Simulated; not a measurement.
# SiClO (quartet): PBE, BLYP, r2SCAN, B97M-V, PBE0, B3LYP over vertical spin and charge gaps, def2-QZVPP

Aim: run SiClO (quartet) with these functionals over vertical spin and charge gaps, and hold them against the top wave-function level at the same points.

Computed with an electronic-structure code, Gaussian basis. Level: def2-QZVPP, all electrons in the functionals.

Plan: PBE, BLYP, r2SCAN, B97M-V, PBE0, B3LYP, at charge 0, quartet; charge 0, doublet; charge 0, sextet; charge 1, triplet; charge 1, quintet.

5 further runs of the same task are left out: 1 that didn't finish, 4 set aside as unsound or not needed. Runs told in other sessions of the task aren't counted.

### Step 1. What is computed

The geometry is a PBE0/def2-TZVP stationary point (not a proven minimum).

3 atoms, charge 0, spin multiplicity 4.

Atoms are counted from 1 here; the program's logs count them from 0.

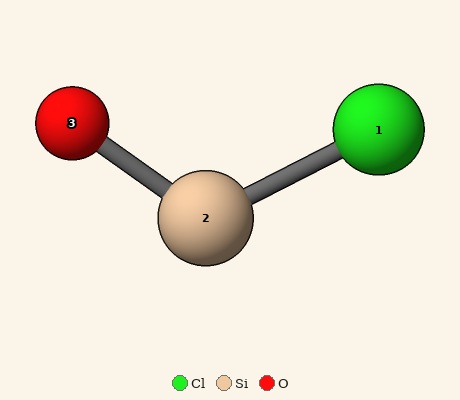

The geometry (chlorine green, silicon light orange, oxygen red); atoms are numbered from 1 in the order of the file.

No dispersion term is added; B97M-V holds VV10 nonlocal correlation. B3LYP takes the VWN-RPA correlation.

The geometry shown and the zero of energy belong to the point charge 0, quartet. The yardstick, UCCSD(T), and other wave-function levels (R restricted, U unrestricted, valence and pair active spaces) come from earlier runs.

### Step 2. PBE, charge 0, quartet

Contents of in.yaml:

```yaml
crystal:
  periodic: [false, false, false]
  atoms:
    - {symbol: Cl, position_ang: [0.000000, -0.182593, 1.317915]}
    - {symbol: Si, position_ang: [0.000000, 0.559430, -0.589798]}
    - {symbol: O, position_ang: [0.000000, -0.577421, -1.885025]}
basis:
  gaussian: {orbitals: "def2-QZVPP.json"}
magnetization: {spin_polarized: true, initial_magnetization: 3}
hamiltonian: {xc: {name: PBE}}
output: {orbitals: {seedname: orbitals}}
```

The run is started by

```sh
> dft run in.yaml --threads 1 --pin off --events-out ev --progress --plain --max-ram 2393MiB
```

The program printed, shortened:

```text
Functional definition: PBE
  name "PBE"
  cite "Perdew, Burke & Ernzerhof, Phys. Rev. Lett. 77, 3865 (1996) doi:10.1103/PhysRevLett.77.3865"
  parent pbe
[...]
861 factors; their error is unknown
[...]
mean field -22434.94261222 eV, -824.4689340486 hartree, gradient 4.3e-6 eV, S^2 3.754809; 6 other end points of the search recorded, 0 dependent functions left out
reference -22434.94265117 eV, -824.4689354804 hartree; 21, 18 occupied and 176, 179 virtual orbitals, 861 factors
Total energy: -22434.94265117 eV, -824.4689354804 hartree
```

It took 28 s on 1 thread of Arm Neoverse V2, shared host; peak memory 0.45 GiB.

From the report: ⟨S²⟩ of the determinant 3.755 (pure quartet: 3.75).

### Step 3. PBE, charge 0, doublet

in.yaml, as its differences from that of step 2:

```diff
@@ -8,3 +8,3 @@
   gaussian: {orbitals: "def2-QZVPP.json"}
-magnetization: {spin_polarized: true, initial_magnetization: 3}
+magnetization: {spin_polarized: true, initial_magnetization: 1}
 hamiltonian: {xc: {name: PBE}}
```

The command is unchanged.

The program printed, shortened:

```text
Functional definition: PBE
  name "PBE"
  cite "Perdew, Burke & Ernzerhof, Phys. Rev. Lett. 77, 3865 (1996) doi:10.1103/PhysRevLett.77.3865"
  parent pbe
[...]
861 factors; their error is unknown
[...]
mean field -22438.38582467 eV, -824.5954697724 hartree, gradient 3.0e-5 eV, S^2 0.755378; 4 other end points of the search recorded, 0 dependent functions left out
reference -22438.38586027 eV, -824.5954710806 hartree; 20, 19 occupied and 177, 178 virtual orbitals, 861 factors
Total energy: -22438.38586027 eV, -824.5954710806 hartree
```

Run time: 16 s. Hardware: 1 thread of Arm Neoverse V2, shared host; peak memory 0.38 GiB.

From the report: ⟨S²⟩ of the determinant 0.755 (pure doublet: 0.75).

From charge 0, quartet: -3.443 eV.

### Step 4. PBE, charge 0, sextet

in.yaml, as its differences from that of step 3:

```diff
@@ -8,3 +8,3 @@
   gaussian: {orbitals: "def2-QZVPP.json"}
-magnetization: {spin_polarized: true, initial_magnetization: 1}
+magnetization: {spin_polarized: true, initial_magnetization: 5}
 hamiltonian: {xc: {name: PBE}}
```

Launched as before.

The program printed, shortened:

```text
Functional definition: PBE
  name "PBE"
  cite "Perdew, Burke & Ernzerhof, Phys. Rev. Lett. 77, 3865 (1996) doi:10.1103/PhysRevLett.77.3865"
  parent pbe
[...]
861 factors; their error is unknown
[...]
mean field -22428.04146855 eV, -824.2153216966 hartree, gradient 2.5e-6 eV, S^2 8.755832; 11 other end points of the search recorded, 0 dependent functions left out
reference -22428.04150823 eV, -824.2153231550 hartree; 22, 17 occupied and 175, 180 virtual orbitals, 861 factors
Total energy: -22428.04150823 eV, -824.2153231550 hartree
```

Run time: 35 s. Hardware: 1 thread of Arm Neoverse V2, shared host; peak memory 0.45 GiB.

From the report: ⟨S²⟩ of the determinant 8.756 (pure sextet: 8.75).

From charge 0, quartet: +6.901 eV.

### Step 5. PBE, charge 1, triplet

in.yaml, as its differences from that of step 4:

```diff
@@ -8,3 +8,4 @@
   gaussian: {orbitals: "def2-QZVPP.json"}
-magnetization: {spin_polarized: true, initial_magnetization: 5}
+total_charge: 1
+magnetization: {spin_polarized: true, initial_magnetization: 2}
 hamiltonian: {xc: {name: PBE}}
```

The command is unchanged.

The program printed, shortened:

```text
Functional definition: PBE
  name "PBE"
  cite "Perdew, Burke & Ernzerhof, Phys. Rev. Lett. 77, 3865 (1996) doi:10.1103/PhysRevLett.77.3865"
  parent pbe
[...]
861 factors; their error is unknown
[...]
mean field -22427.73797531 eV, -824.2041685260 hartree, gradient 3.4e-6 eV, S^2 2.006195; 6 other end points of the search recorded, 0 dependent functions left out
reference -22427.73801052 eV, -824.2041698197 hartree; 20, 18 occupied and 177, 179 virtual orbitals, 861 factors
Total energy: -22427.73801052 eV, -824.2041698197 hartree
```

It took 17 s on 1 thread of Arm Neoverse V2, shared host; peak memory 0.41 GiB.

From the report: ⟨S²⟩ of the determinant 2.006 (pure triplet: 2.00).

From charge 0, quartet: +7.205 eV.

### Step 6. PBE, charge 1, quintet

in.yaml, as its differences from that of step 5:

```diff
@@ -9,3 +9,3 @@
 total_charge: 1
-magnetization: {spin_polarized: true, initial_magnetization: 2}
+magnetization: {spin_polarized: true, initial_magnetization: 4}
 hamiltonian: {xc: {name: PBE}}
```

Launched as before.

The program printed, shortened:

```text
Functional definition: PBE
  name "PBE"
  cite "Perdew, Burke & Ernzerhof, Phys. Rev. Lett. 77, 3865 (1996) doi:10.1103/PhysRevLett.77.3865"
  parent pbe
[...]
861 factors; their error is unknown
[...]
mean field -22423.17090770 eV, -824.0363318870 hartree, gradient 1.7e-6 eV, S^2 6.006966; 13 other end points of the search recorded, 0 dependent functions left out
reference -22423.17094842 eV, -824.0363333833 hartree; 21, 17 occupied and 176, 180 virtual orbitals, 861 factors
Total energy: -22423.17094842 eV, -824.0363333833 hartree
```

Run time: 38 s. Hardware: 1 thread of Arm Neoverse V2, shared host; peak memory 0.47 GiB.

From the report: ⟨S²⟩ of the determinant 6.007 (pure quintet: 6.00).

From charge 0, quartet: +11.772 eV.

### Step 7. BLYP, charge 0, quartet

in.yaml, as its differences from that of step 6:

```diff
@@ -8,5 +8,3 @@
   gaussian: {orbitals: "def2-QZVPP.json"}
-total_charge: 1
-magnetization: {spin_polarized: true, initial_magnetization: 4}
-hamiltonian: {xc: {name: PBE}}
-output: {orbitals: {seedname: orbitals}}
+magnetization: {spin_polarized: true, initial_magnetization: 3}
+hamiltonian: {xc: {name: BLYP}}
```

Launched as before.

The program printed, shortened:

```text
Functional definition: BLYP
  name "BLYP"
  cite "Becke, Phys. Rev. A 38, 3098 (1988) doi:10.1103/PhysRevA.38.3098"
  cite "Lee, Yang & Parr, Phys. Rev. B 37, 785 (1988) doi:10.1103/PhysRevB.37.785"
[...]
861 factors; their error is unknown
[...]
mean field -22446.00291883 eV, -824.8753928199 hartree, gradient 5.1e-6 eV, S^2 3.754848; 6 other end points of the search recorded, 0 dependent functions left out
reference -22446.00320241 eV, -824.8754032411 hartree; 21, 18 occupied and 176, 179 virtual orbitals, 861 factors
Total energy: -22446.00320241 eV, -824.8754032411 hartree
```

Run time: 38 s. Hardware: 1 thread of Arm Neoverse V2, shared host; peak memory 0.45 GiB.

From the report: ⟨S²⟩ of the determinant 3.755 (pure quartet: 3.75).

### Step 8. BLYP, charge 0, doublet

in.yaml, as its differences from that of step 7:

```diff
@@ -8,3 +8,3 @@
   gaussian: {orbitals: "def2-QZVPP.json"}
-magnetization: {spin_polarized: true, initial_magnetization: 3}
+magnetization: {spin_polarized: true, initial_magnetization: 1}
 hamiltonian: {xc: {name: BLYP}}
```

Same command.

The program printed, shortened:

```text
Functional definition: BLYP
  name "BLYP"
  cite "Becke, Phys. Rev. A 38, 3098 (1988) doi:10.1103/PhysRevA.38.3098"
  cite "Lee, Yang & Parr, Phys. Rev. B 37, 785 (1988) doi:10.1103/PhysRevB.37.785"
[...]
861 factors; their error is unknown
[...]
mean field -22449.59437566 eV, -825.0073764238 hartree, gradient 3.7e-5 eV, S^2 0.754817; 4 other end points of the search recorded, 0 dependent functions left out
reference -22449.59465765 eV, -825.0073867870 hartree; 20, 19 occupied and 177, 178 virtual orbitals, 861 factors
Total energy: -22449.59465765 eV, -825.0073867870 hartree
```

Wall time 17 s (1 thread of Arm Neoverse V2, shared host); peak memory 0.38 GiB.

From the report: ⟨S²⟩ of the determinant 0.755 (pure doublet: 0.75).

From charge 0, quartet: -3.591 eV.

### Step 9. BLYP, charge 0, sextet

in.yaml, as its differences from that of step 8:

```diff
@@ -8,3 +8,3 @@
   gaussian: {orbitals: "def2-QZVPP.json"}
-magnetization: {spin_polarized: true, initial_magnetization: 1}
+magnetization: {spin_polarized: true, initial_magnetization: 5}
 hamiltonian: {xc: {name: BLYP}}
```

Same command.

The program printed, shortened:

```text
Functional definition: BLYP
  name "BLYP"
  cite "Becke, Phys. Rev. A 38, 3098 (1988) doi:10.1103/PhysRevA.38.3098"
  cite "Lee, Yang & Parr, Phys. Rev. B 37, 785 (1988) doi:10.1103/PhysRevB.37.785"
[...]
861 factors; their error is unknown
[...]
mean field -22438.96764101 eV, -824.6168511285 hartree, gradient 1.4e-5 eV, S^2 8.756540; 12 other end points of the search recorded, 0 dependent functions left out
reference -22438.96791651 eV, -824.6168612532 hartree; 22, 17 occupied and 175, 180 virtual orbitals, 861 factors
Total energy: -22438.96791651 eV, -824.6168612532 hartree
```

It took 36 s on 1 thread of Arm Neoverse V2, shared host; peak memory 0.45 GiB.

From the report: ⟨S²⟩ of the determinant 8.757 (pure sextet: 8.75).

From charge 0, quartet: +7.035 eV.

### Step 10. BLYP, charge 1, triplet

in.yaml, as its differences from that of step 9:

```diff
@@ -8,3 +8,4 @@
   gaussian: {orbitals: "def2-QZVPP.json"}
-magnetization: {spin_polarized: true, initial_magnetization: 5}
+total_charge: 1
+magnetization: {spin_polarized: true, initial_magnetization: 2}
 hamiltonian: {xc: {name: BLYP}}
```

Launched as before.

The program printed, shortened:

```text
Functional definition: BLYP
  name "BLYP"
  cite "Becke, Phys. Rev. A 38, 3098 (1988) doi:10.1103/PhysRevA.38.3098"
  cite "Lee, Yang & Parr, Phys. Rev. B 37, 785 (1988) doi:10.1103/PhysRevB.37.785"
[...]
861 factors; their error is unknown
[...]
mean field -22439.05688616 eV, -824.6201308275 hartree, gradient 6.6e-6 eV, S^2 2.006114; 6 other end points of the search recorded, 0 dependent functions left out
reference -22439.05716447 eV, -824.6201410550 hartree; 20, 18 occupied and 177, 179 virtual orbitals, 861 factors
Total energy: -22439.05716447 eV, -824.6201410550 hartree
```

Wall time 19 s (1 thread of Arm Neoverse V2, shared host); peak memory 0.41 GiB.

From the report: ⟨S²⟩ of the determinant 2.006 (pure triplet: 2.00).

From charge 0, quartet: +6.946 eV.

### Step 11. BLYP, charge 1, quintet

in.yaml, as its differences from that of step 10:

```diff
@@ -9,3 +9,3 @@
 total_charge: 1
-magnetization: {spin_polarized: true, initial_magnetization: 2}
+magnetization: {spin_polarized: true, initial_magnetization: 4}
 hamiltonian: {xc: {name: BLYP}}
```

The command is unchanged.

The program printed, shortened:

```text
Functional definition: BLYP
  name "BLYP"
  cite "Becke, Phys. Rev. A 38, 3098 (1988) doi:10.1103/PhysRevA.38.3098"
  cite "Lee, Yang & Parr, Phys. Rev. B 37, 785 (1988) doi:10.1103/PhysRevB.37.785"
[...]
861 factors; their error is unknown
[...]
mean field -22434.37151671 eV, -824.4479466759 hartree, gradient 2.5e-6 eV, S^2 6.007621; 14 other end points of the search recorded, 0 dependent functions left out
reference -22434.37179731 eV, -824.4479569878 hartree; 21, 17 occupied and 176, 180 virtual orbitals, 861 factors
Total energy: -22434.37179731 eV, -824.4479569878 hartree
```

Wall time 36 s (1 thread of Arm Neoverse V2, shared host); peak memory 0.47 GiB.

From the report: ⟨S²⟩ of the determinant 6.008 (pure quintet: 6.00).

From charge 0, quartet: +11.631 eV.

### Step 12. r2SCAN, charge 0, quartet

in.yaml, as its differences from that of step 11:

```diff
@@ -8,4 +8,3 @@
   gaussian: {orbitals: "def2-QZVPP.json"}
-total_charge: 1
-magnetization: {spin_polarized: true, initial_magnetization: 4}
-hamiltonian: {xc: {name: BLYP}}
+magnetization: {spin_polarized: true, initial_magnetization: 3}
+hamiltonian: {xc: {name: r2SCAN}}
```

Same command.

The program printed, shortened:

```text
Functional definition: r2SCAN
  name "r2SCAN"
  cite "Furness, Kaplan, Ning, Perdew & Sun, J. Phys. Chem. Lett. 11, 8208 (2020) doi:10.1021/acs.jpclett.0c02405"
  cite "Furness, Kaplan, Ning, Perdew & Sun, J. Phys. Chem. Lett. 11, 9248 (2020) doi:10.1021/acs.jpclett.0c03077"
  parent r2scan
[...]
861 factors; their error is unknown
[...]
mean field -22443.76145523 eV, -824.7930205516 hartree, gradient 5.9e-6 eV, S^2 3.759612; 4 other end points of the search recorded, 0 dependent functions left out
reference -22443.76147047 eV, -824.7930211119 hartree; 21, 18 occupied and 176, 179 virtual orbitals, 861 factors
Total energy: -22443.76147047 eV, -824.7930211119 hartree
```

Wall time 77 s (1 thread of Arm Neoverse V2, shared host); peak memory 0.47 GiB.

From the report: ⟨S²⟩ of the determinant 3.760 (pure quartet: 3.75).

### Step 13. r2SCAN, charge 0, doublet

in.yaml, as its differences from that of step 12:

```diff
@@ -8,3 +8,3 @@
   gaussian: {orbitals: "def2-QZVPP.json"}
-magnetization: {spin_polarized: true, initial_magnetization: 3}
+magnetization: {spin_polarized: true, initial_magnetization: 1}
 hamiltonian: {xc: {name: r2SCAN}}
```

The command is unchanged.

The program printed, shortened:

```text
Functional definition: r2SCAN
  name "r2SCAN"
  cite "Furness, Kaplan, Ning, Perdew & Sun, J. Phys. Chem. Lett. 11, 8208 (2020) doi:10.1021/acs.jpclett.0c02405"
  cite "Furness, Kaplan, Ning, Perdew & Sun, J. Phys. Chem. Lett. 11, 9248 (2020) doi:10.1021/acs.jpclett.0c03077"
  parent r2scan
[...]
861 factors; their error is unknown
[...]
mean field -22446.78206118 eV, -824.9040257730 hartree, gradient 5.9e-5 eV, S^2 0.765024; 2 other end points of the search recorded, 0 dependent functions left out
reference -22446.78207445 eV, -824.9040262606 hartree; 20, 19 occupied and 177, 178 virtual orbitals, 861 factors
Total energy: -22446.78207445 eV, -824.9040262606 hartree
```

Run time: 17 s. Hardware: 1 thread of Arm Neoverse V2, shared host; peak memory 0.27 GiB.

From the report: ⟨S²⟩ of the determinant 0.765 (pure doublet: 0.75).

From charge 0, quartet: -3.021 eV.

### Step 14. r2SCAN, charge 0, sextet

in.yaml, as its differences from that of step 13:

```diff
@@ -8,3 +8,3 @@
   gaussian: {orbitals: "def2-QZVPP.json"}
-magnetization: {spin_polarized: true, initial_magnetization: 1}
+magnetization: {spin_polarized: true, initial_magnetization: 5}
 hamiltonian: {xc: {name: r2SCAN}}
```

Same command.

The program printed, shortened:

```text
Functional definition: r2SCAN
  name "r2SCAN"
  cite "Furness, Kaplan, Ning, Perdew & Sun, J. Phys. Chem. Lett. 11, 8208 (2020) doi:10.1021/acs.jpclett.0c02405"
  cite "Furness, Kaplan, Ning, Perdew & Sun, J. Phys. Chem. Lett. 11, 9248 (2020) doi:10.1021/acs.jpclett.0c03077"
  parent r2scan
[...]
861 factors; their error is unknown
[...]
mean field -22436.71755408 eV, -824.5341619591 hartree, gradient 9.3e-6 eV, S^2 8.762856; 11 other end points of the search recorded, 0 dependent functions left out
reference -22436.71757026 eV, -824.5341625538 hartree; 22, 17 occupied and 175, 180 virtual orbitals, 861 factors
Total energy: -22436.71757026 eV, -824.5341625538 hartree
```

Wall time 80 s (1 thread of Arm Neoverse V2, shared host); peak memory 0.54 GiB.

From the report: ⟨S²⟩ of the determinant 8.763 (pure sextet: 8.75).

From charge 0, quartet: +7.044 eV.

### Step 15. r2SCAN, charge 1, triplet

in.yaml, as its differences from that of step 14:

```diff
@@ -8,3 +8,4 @@
   gaussian: {orbitals: "def2-QZVPP.json"}
-magnetization: {spin_polarized: true, initial_magnetization: 5}
+total_charge: 1
+magnetization: {spin_polarized: true, initial_magnetization: 2}
 hamiltonian: {xc: {name: r2SCAN}}
```

Launched as before.

The program printed, shortened:

```text
Functional definition: r2SCAN
  name "r2SCAN"
  cite "Furness, Kaplan, Ning, Perdew & Sun, J. Phys. Chem. Lett. 11, 8208 (2020) doi:10.1021/acs.jpclett.0c02405"
  cite "Furness, Kaplan, Ning, Perdew & Sun, J. Phys. Chem. Lett. 11, 9248 (2020) doi:10.1021/acs.jpclett.0c03077"
  parent r2scan
[...]
861 factors; their error is unknown
[...]
mean field -22436.30024687 eV, -824.5188262018 hartree, gradient 7.1e-6 eV, S^2 2.011988; 4 other end points of the search recorded, 0 dependent functions left out
reference -22436.30025944 eV, -824.5188266638 hartree; 20, 18 occupied and 177, 179 virtual orbitals, 861 factors
Total energy: -22436.30025944 eV, -824.5188266638 hartree
```

Run time: 33 s. Hardware: 1 thread of Arm Neoverse V2, shared host; peak memory 0.47 GiB.

From the report: ⟨S²⟩ of the determinant 2.012 (pure triplet: 2.00).

From charge 0, quartet: +7.461 eV.

### Step 16. r2SCAN, charge 1, quintet

in.yaml, as its differences from that of step 15:

```diff
@@ -9,3 +9,3 @@
 total_charge: 1
-magnetization: {spin_polarized: true, initial_magnetization: 2}
+magnetization: {spin_polarized: true, initial_magnetization: 4}
 hamiltonian: {xc: {name: r2SCAN}}
```

Same command.

The program printed, shortened:

```text
Functional definition: r2SCAN
  name "r2SCAN"
  cite "Furness, Kaplan, Ning, Perdew & Sun, J. Phys. Chem. Lett. 11, 8208 (2020) doi:10.1021/acs.jpclett.0c02405"
  cite "Furness, Kaplan, Ning, Perdew & Sun, J. Phys. Chem. Lett. 11, 9248 (2020) doi:10.1021/acs.jpclett.0c03077"
  parent r2scan
[...]
861 factors; their error is unknown
[...]
mean field -22431.82904421 eV, -824.3545125349 hartree, gradient 9.7e-6 eV, S^2 6.016035; 10 other end points of the search recorded, 0 dependent functions left out
reference -22431.82905974 eV, -824.3545131058 hartree; 21, 17 occupied and 176, 180 virtual orbitals, 861 factors
Total energy: -22431.82905974 eV, -824.3545131058 hartree
```

Wall time 91 s (1 thread of Arm Neoverse V2, shared host); peak memory 0.54 GiB.

From the report: ⟨S²⟩ of the determinant 6.016 (pure quintet: 6.00).

From charge 0, quartet: +11.932 eV.

### Step 17. B97M-V, charge 0, quartet

in.yaml, as its differences from that of step 16:

```diff
@@ -8,4 +8,3 @@
   gaussian: {orbitals: "def2-QZVPP.json"}
-total_charge: 1
-magnetization: {spin_polarized: true, initial_magnetization: 4}
-hamiltonian: {xc: {name: r2SCAN}}
+magnetization: {spin_polarized: true, initial_magnetization: 3}
+hamiltonian: {xc: {name: B97M-V}}
```

Launched as before.

The program printed, shortened:

```text
Functional definition: B97M-V
  name "B97M-V"
  cite "Mardirossian & Head-Gordon, J. Chem. Phys. 142, 074111 (2015) doi:10.1063/1.4907719"
  cite "Becke, J. Chem. Phys. 107, 8554 (1997) doi:10.1063/1.475007"
  cite "Vydrov & Van Voorhis, J. Chem. Phys. 133, 244103 (2010) doi:10.1063/1.3521275"
  # Of w^i u^j: cxij and so on, Table III.
[...]
  gx(w, u) = cx00 + cx01*u + cx02*u^2 + (cx10 + cx11*u)*w
[...]
  gos(w, u) = cos00 + cos01*u + cos03*u^3 + cos10*w + cos32*w^3*u^2
[...]
      + integral(e_c_pw_mod_opposite_spin*gos(b97_w_opposite, b97_u_opposite)) + vv10(b, c)
861 factors; their error is unknown
[...]
mean field -22440.00430779 eV, -824.6549479300 hartree, gradient 5.2e-6 eV, S^2 3.757485; 4 other end points of the search recorded, 0 dependent functions left out
reference -22440.00436290 eV, -824.6549499554 hartree; 21, 18 occupied and 176, 179 virtual orbitals, 861 factors
Total energy: -22440.00436290 eV, -824.6549499554 hartree
```

Run time: 85 s. Hardware: 1 thread of Arm Neoverse V2, shared host; peak memory 0.55 GiB.

From the report: ⟨S²⟩ of the determinant 3.757 (pure quartet: 3.75).

### Step 18. B97M-V, charge 0, doublet

in.yaml, as its differences from that of step 17:

```diff
@@ -8,3 +8,3 @@
   gaussian: {orbitals: "def2-QZVPP.json"}
-magnetization: {spin_polarized: true, initial_magnetization: 3}
+magnetization: {spin_polarized: true, initial_magnetization: 1}
 hamiltonian: {xc: {name: B97M-V}}
```

The command is unchanged.

The program printed, shortened:

```text
Functional definition: B97M-V
  name "B97M-V"
  cite "Mardirossian & Head-Gordon, J. Chem. Phys. 142, 074111 (2015) doi:10.1063/1.4907719"
  cite "Becke, J. Chem. Phys. 107, 8554 (1997) doi:10.1063/1.475007"
  cite "Vydrov & Van Voorhis, J. Chem. Phys. 133, 244103 (2010) doi:10.1063/1.3521275"
  # Of w^i u^j: cxij and so on, Table III.
[...]
  gx(w, u) = cx00 + cx01*u + cx02*u^2 + (cx10 + cx11*u)*w
[...]
  gos(w, u) = cos00 + cos01*u + cos03*u^3 + cos10*w + cos32*w^3*u^2
[...]
      + integral(e_c_pw_mod_opposite_spin*gos(b97_w_opposite, b97_u_opposite)) + vv10(b, c)
861 factors; their error is unknown
[...]
mean field -22443.19620491 eV, -824.7722479856 hartree, gradient 2.8e-5 eV, S^2 0.762419; 4 other end points of the search recorded, 0 dependent functions left out
reference -22443.19625502 eV, -824.7722498272 hartree; 20, 19 occupied and 177, 178 virtual orbitals, 861 factors
Total energy: -22443.19625502 eV, -824.7722498272 hartree
```

Wall time 27 s (1 thread of Arm Neoverse V2, shared host); peak memory 0.46 GiB.

From the report: ⟨S²⟩ of the determinant 0.762 (pure doublet: 0.75).

From charge 0, quartet: -3.192 eV.

[end of part 1 of 2]
